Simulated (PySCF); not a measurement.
# Single-point calculation, with input and output: CHClFGeN

System: CHClFGeN, SMILES N#[C][GeH]([F])[Cl].
Method: RPA (B3LYP)/STO-3G, RKS (PySCF 2.14.0).

The geometry comes from this level: PBE0-D4/def2-TZVP.

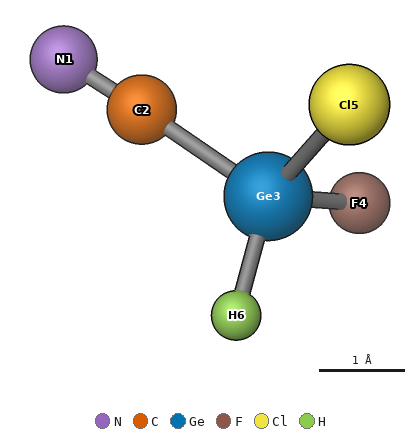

Fig. 1: The structure (ball-and-stick view, seen at a tilt; atoms are numbered from 1 in the order of the input). Sticks mark near contacts. Bond lengths as drawn: Cl–Ge 2.11 Å, C–Ge 1.91 Å, C–N 1.15 Å, F–Ge 1.72 Å and Ge–H 1.52 Å.

### Input file (calc.py)
```python
from pyscf import gto, dft
from pyscf.gw.rpa import RPA

mol = gto.Mole()
mol.atom = '''
N       -1.036900      -2.307000       0.030700
C       -0.544000      -1.267300       0.040100
Ge       0.237100       0.477900       0.107700
F        1.896000       0.253800      -0.276600
Cl      -0.627600       1.648100      -1.423900
H        0.117300       1.130400       1.475800
'''
mol.verbose = 4
mol.spin = 0
mol.basis = 'sto-3g'
mol.max_memory = 1860
mol.build()

calc0 = dft.RKS(mol, xc='b3lyp')
calc0.conv_tol = 1e-10
calc0.grids.level = 4
calc0.kernel()
if not calc0.converged:
    calc0 = calc0.newton().run(calc0.mo_coeff, calc0.mo_occ)

rpa = RPA(calc0, frozen=17)
rpa.kernel()
e_exx = calc0.to_hf().energy_tot(calc0.make_rdm1())
e_tot = e_exx + rpa.e_corr
print('E = %.10f Eh' % e_tot)
```

Hardware: 1 thread of Arm Neoverse V2, 24 GiB of memory available, shared host.

Launch command:
```bash
OMP_NUM_THREADS=1 python calc.py
```

### What the program printed
```
PySCF version 2.14.0

[INPUT] num. atoms = 6
[INPUT] num. electrons = 72
[INPUT] charge = 0
[INPUT] spin (= nelec alpha-beta = 2S) = 0
[INPUT] symmetry False subgroup None
[INPUT] Mole.unit = angstrom
[INPUT] Symbol           X                Y                Z      unit          X                Y                Z       unit  Magmom
[INPUT]  1 N     -1.036900000000  -2.307000000000   0.030700000000 AA   -1.959457018562  -4.359598169372   0.058014592024 Bohr   0.0
[INPUT]  2 C     -0.544000000000  -1.267300000000   0.040100000000 AA   -1.028011011763  -2.394849917661   0.075778017595 Bohr   0.0
[INPUT]  3 Ge     0.237100000000   0.477900000000   0.107700000000 AA    0.448054064134   0.903100114930   0.203523503616 Bohr   0.0
[INPUT]  4 F      1.896000000000   0.253800000000  -0.276600000000 AA    3.582920732175   0.479612490415  -0.522698246055 Bohr   0.0
[INPUT]  5 Cl    -0.627600000000   1.648100000000  -1.423900000000 AA   -1.185992115777   3.114457625896  -2.690781028768 Bohr   0.0
[INPUT]  6 H      0.117300000000   1.130400000000   1.475800000000 AA    0.221664874411   2.136146411208   2.788857814633 Bohr   0.0

nuclear repulsion = 429.988125016843
number of shells = 23
number of NR pGTOs = 129
number of NR cGTOs = 43
basis = sto-3g
ecp = {}

******** <class 'pyscf.dft.rks.RKS'> ********
method = RKS
initial guess = minao
damping factor = 0
level_shift factor = 0
DIIS = <class 'pyscf.scf.diis.CDIIS'>
diis_start_cycle = 1
diis_space = 8
diis_damp = 0
SCF conv_tol = 1e-10
SCF conv_tol_grad = None
SCF max_cycles = 50
direct_scf = True
direct_scf_tol = 1e-13
XC library pyscf.dft.libxc version 7.0.0
    S. Lehtola, C. Steigemann, M. J.T. Oliveira, and M. A.L. Marques.,  SoftwareX 7, 1–5 (2018)
XC functionals = b3lyp
    P. J. Stephens, F. J. Devlin, C. F. Chabalowski, and M. J. Frisch.,  J. Phys. Chem. 98, 11623 (1994)
radial grids:
    Treutler-Ahlrichs [JCP 102, 346 (1995); DOI:10.1063/1.469408] (M4) radial grids

becke partition: Becke, JCP 88, 2547 (1988); DOI:10.1063/1.454033
pruning grids: <function nwchem_prune>
grids dens level: 4
symmetrized grids: False
atomic radii adjust function: <function treutler_atomic_radii_adjust>
small_rho_cutoff = 0
Set gradient conv threshold to 1e-05
Initial guess from minao.
tot grids = 159904
init E= -2696.75626707169
  HOMO = -0.512472891432477  LUMO = -0.232419763744022  gap/eV = 7.62063
cycle= 1 E= -2698.84160862578  delta_E= -2.09  |g|= 0.39  |ddm|= 3.52
  HOMO = -0.0894409889648252  LUMO = 0.0629886775819509  gap/eV = 4.14782
cycle= 2 E= -2698.79537023511  delta_E= 0.0462  |g|= 0.577  |ddm|=  1.7
  HOMO = -0.220855597402034  LUMO = 0.0803727338735051  gap/eV = 8.19684
cycle= 3 E= -2698.90950854874  delta_E= -0.114  |g|= 0.0796  |ddm|= 1.05
  HOMO = -0.232115264268035  LUMO = 0.0746185395434349  gap/eV = 8.34665
cycle= 4 E= -2698.91150917265  delta_E= -0.002  |g|= 0.0394  |ddm|= 0.185
  HOMO = -0.231687475833732  LUMO = 0.0756035126204748  gap/eV = 8.36181
cycle= 5 E= -2698.91178442765  delta_E= -0.000275  |g|= 0.0261  |ddm|= 0.0585
  HOMO = -0.233125477540384  LUMO = 0.0759843543449857  gap/eV = 8.41131
cycle= 6 E= -2698.91196842229  delta_E= -0.000184  |g|= 0.00149  |ddm|= 0.0274
  HOMO = -0.233535964621461  LUMO = 0.0759920176504842  gap/eV = 8.42269
cycle= 7 E= -2698.91196948228  delta_E= -1.06e-06  |g|= 0.00032  |ddm|= 0.00418
  HOMO = -0.233482518597281  LUMO = 0.0759908161706234  gap/eV = 8.42120
cycle= 8 E= -2698.9119695469  delta_E= -6.46e-08  |g|= 5.12e-05  |ddm|= 0.000945
  HOMO = -0.233475185557612  LUMO = 0.0759863717835689  gap/eV = 8.42088
cycle= 9 E= -2698.91196954804  delta_E= -1.14e-09  |g|= 2.63e-06  |ddm|= 0.00011
  HOMO = -0.233475266019445  LUMO = 0.0759865872490602  gap/eV = 8.42089
cycle= 10 E= -2698.91196954805  delta_E= -5.46e-12  |g|= 7.63e-07  |ddm|= 1.12e-05
  HOMO = -0.233475319989024  LUMO = 0.0759864365091862  gap/eV = 8.42088
```

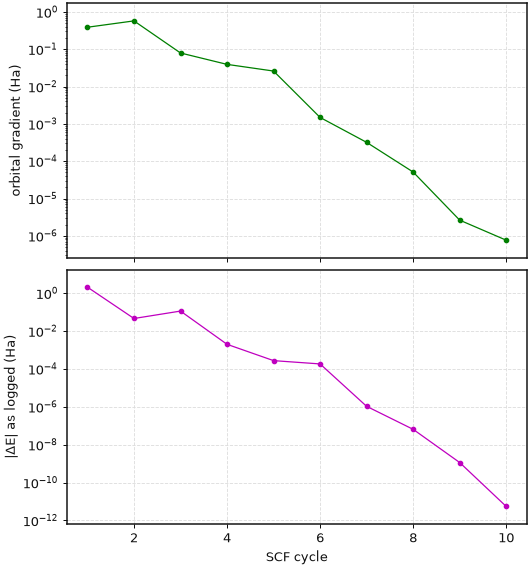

Fig. 2: Convergence of the self-consistent field: orbital gradient and size of the energy change against the SCF cycle. The residual falls almost steadily, with no more than small rises.

```
Extra cycle  E= -2698.91196954804  delta_E= 6.37e-12  |g|= 7.27e-07  |ddm|= 3.02e-06
converged SCF energy = -2698.91196954804

******** <class 'pyscf.gw.rpa.RPA'> ********
method = RPA
nocc = 19  nmo = 26
frozen orbitals = 17
mem_avail = 1719.81  mem_blk = 0.02  auxlen = 347

******** <class 'pyscf.df.df.DF'> ********
auxbasis = auxmol.basis = {'Cl': 'def2-svp-ri', 'N': 'def2-svp-ri', 'Ge': 'def2-svp-ri', 'C': 'def2-svp-ri', 'F': 'def2-svp-ri', 'H': 'def2-svp-ri'}
Lowest orbital energy difference:  3.0946e-01
E(RPA) = -2697.94161415321  E_corr = -0.313085593689219  E_hf = -2697.62852855953
E = -2696.4456452036 Eh
```

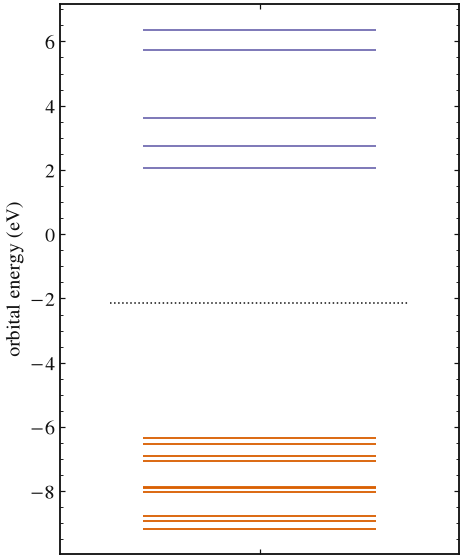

Fig. 3: Orbital energies near the frontier (SCF reference); the dotted line parts filled from empty levels, and levels within 0.02 eV of each other stand side by side. Highest filled −6.35 eV, lowest empty 2.07 eV, 8.42 eV apart.

### Key numbers

- outcome: converged
- total energy: −2696.445645 hartree
- SCF energy: −2698.911970 hartree
- correlation energy: −0.313086 hartree
- basis functions: 43
- HOMO of the SCF reference: −6.35 eV
- LUMO of the SCF reference: 2.07 eV
- wall time: 6.6 s
- peak memory: 0.29 GiB
